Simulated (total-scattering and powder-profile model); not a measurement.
# ZnGeP₂: how vibrations blur the distances

ZnGeP₂ (space group P4̄m2, No. 115), with a = 3.847 Å and c = 5.516 Å (computed by DFT). G(r) was computed for neutrons from the same positions with three strengths of thermal motion, and cut at Q = 25 Å⁻¹.

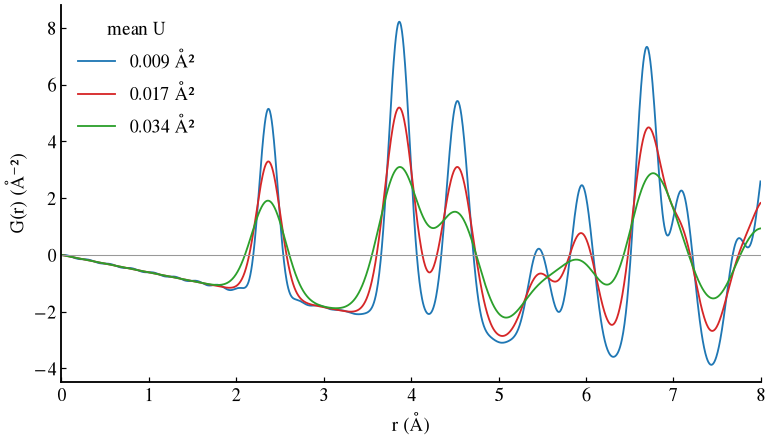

The highest peak shown, at 3.86 Å, sinks from 8.2 to 3.1 Å⁻² as the mean square displacement of the atoms (along one direction) goes from 0.009 to 0.034 Å². A pair's distance spreads by the displacements of both atoms, so its peak has the variance Uᵢ + Uⱼ; the number of pairs, and with it the area, stays. The model lets near neighbours move partly together, which keeps the first peaks sharper than the far ones. Whether ZnGeP₂ takes this structure at room conditions isn't tested here.
